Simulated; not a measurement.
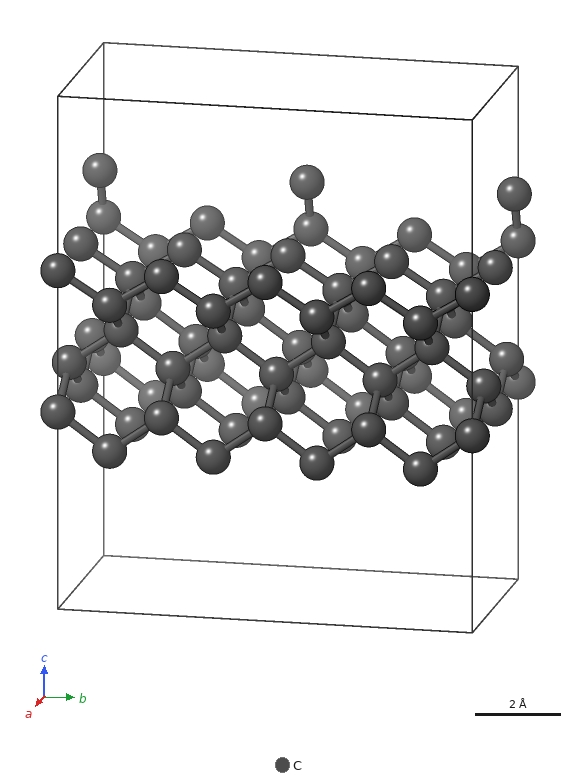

*The structure as given in the input (ball-and-stick view of the 1 × 2 repeat of the cell, with the vacuum cut short, seen slightly off an axis). An atom can appear more than once, as a periodic image.*

Near neighbours in the periodic cell (some may lie outside the picture): C has 2 C at 1.48 to 1.55 Å; C has 4 C at 1.48 to 1.57 Å; C has 3 C at 1.33 to 1.48 Å; C has 1 C at 1.33 Å.

# Run report: C, geometry relaxation (part 1 of 5)

C (slab, 25 atoms in the cell), computed with DFT PBE, scalar-relativistic, plane waves, PAW, PAW set soft_1, spin-polarised.

The structure derives from an entry of the Crystallography Open Database. The input holds or restrains some coordinates. Forces given for the steps count only the free coordinates.

### Output
```
Engine: dft, aarch64-unknown-linux-gnu
Pseudopotentials: kind: paw
Pseudopotential: C, paw, valence charge 4, recommended cutoff 420 eV (normal), [file]
Functional definition: PBE
  parameter kappa = 0.804
  parameter beta = 0.06672455060314922
  exchange = pbe_x(kappa = kappa, mu = beta*pi^2/3)
  correlation = pbe_c(beta = beta)
Crystal: 25 atoms, lattice volume = 507.062 Å³
Basis set: ecut = 420 eV, 9935 PW (Γ), exchange–correlation on 72×72×270 points (8 copies of the dense FFT grid, shifted against one another)
Bands: 76, of which v1, the nominal top of the filled ones, is band 50 counted from 1 (49 counted from 0)
Symmetry: 2 space group operations
k-points: 9 of 25 (time reversal used)
Non-local potential: C, projectors of the file, l = 0: 2, l = 1: 2, l = 2: 1
PAW form: soft (Blöchl's): semilocal exchange-correlation on the pseudo side does not see the compensation charge
PAW one-centre angular grid: C, 110 points (default); XC on 64 Gauss nodes
Initial density: superposition of atomic densities (neutral atoms: chi_scale 0, normalization atom)
Starting moments: Σ|m| = 2 μB on 1 of 25 sites
Initial wavefunctions: pseudopotential atomic-orbital guess
Functional: x = pbe(κ = 0.804, μ = 0.2195149727645171), c = pbe(β = 0.06672455060314922)
```

A run of the PBE relaxation behind this (25 atoms in its input) needed 6 min of wall time on 2 threads of Arm Neoverse V1, with a peak memory of 1.1 GiB. Command: `dft run input.yaml --threads 2 --pin off --max-ram 6144MiB --backend cpu --events-out ev --progress --plain --runs-dir out`. The host was shared, so the time is rough. The program was a development build.
